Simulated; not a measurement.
# Charge states of H_i in Ga₂S₃

An H interstitial, placed at a bond centre next to S (H_i) in Ga₂S₃ (Cc), in a supercell of 80 atoms. The energies are PBEsol results of an electronic-structure code. Formation energies are given with chemical potentials of the pure elements. Each straight piece belongs to one charge state, whose charge is the slope; dots mark the transition levels.

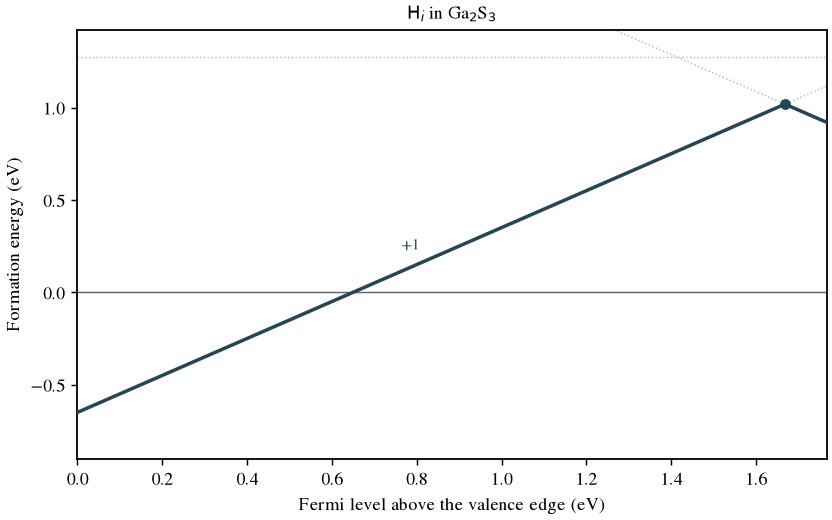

From the valence edge to the conduction edge the lowest charge state goes +1 → −1. The transition level is ε(+1/−1) = 1.67 eV, counted from the valence edge. 0 is never the lowest state: the defect goes from +1 straight to −1, which is called negative-U behaviour. ε(+1/−1) lies so close to a band edge that a cell of 80 atoms can't tell it from a shallow level. The formation energy is negative below about 0.6 eV; the crystal would take up the defect until the Fermi level leaves that range.

| charge state | formation energy at the valence edge (eV) | at the conduction edge (eV) |
| --- | --- | --- |
| +1 | −0.65 | 1.12 |
| 0 | 1.28 | 1.28 |
| −1 | 2.69 | 0.92 |

Charge states from +1 to −1 were run. Only this site was run; in some charge states another one may be lower. Charged states carry corrections for the periodic images and the potential's zero, of up to 0.18 eV. PBEsol gives a gap of 1.77 eV, probably less than the measured one, and it can misplace deep levels by several tenths of an eV. The chemical potential of H is that of the pure element; where a compound with the host's elements holds it more firmly, the true limit is lower, which raises all these energies alike and leaves the levels alone.

Values given without a source come from calculations.

Measured cost of this study's runs, whether or not they are used above, all on 4 threads of Arm Neoverse V2, shared host:

| run | level | formula | atoms | charge | k-mesh | cutoff | runs | wall time |
| --- | --- | --- | --- | --- | --- | --- | --- | --- |
| relaxation of atoms | PBEsol | Ga32HS48 | 81 | -1 | 1×1×1 | 420 eV | 1 | 11 min |
| relaxation of atoms | PBEsol, spin-polarised | Ga32HS48 | 81 | 0 | 1×1×1 | 420 eV | 1 | 28 min |
| relaxation of atoms | PBEsol | Ga32HS48 | 81 | +1 | 1×1×1 | 420 eV | 1 | 13 min |
| relaxation of atoms and bands | PBEsol | Ga2S3 | 10 | 0 | 2×2×2 | 420 eV | 1 | 44 s |
| SCF, from a saved state | PBEsol | Ga32HS48 | 81 | -1 | 2×2×2 | 420 eV | 1 | 5.3 min |
| SCF, from a saved state | PBEsol, spin-polarised | Ga32HS48 | 81 | 0 | 2×2×2 | 420 eV | 2 | 9.8 to 10 min each |
| SCF and fields at the nuclei, from a saved state | PBEsol, spin-polarised | Ga32HS48 | 81 | 0 | 2×2×2 | 420 eV | 1 | 8.7 min |
| SCF, from a saved state | PBEsol | Ga32HS48 | 81 | +1 | 2×2×2 | 420 eV | 1 | 5.6 min |
| SCF and bands | PBEsol | Ga2S3 | 10 | 0 | 4×4×4 | 420 eV | 1 | 51 s |
| place-levels (post-processing) | PBEsol | Ga32HS48 | 81 | 0 | – | – | 1 | 0.25 s |

Each time is that of one step. Some steps read the files of earlier runs, which need not all be listed here.
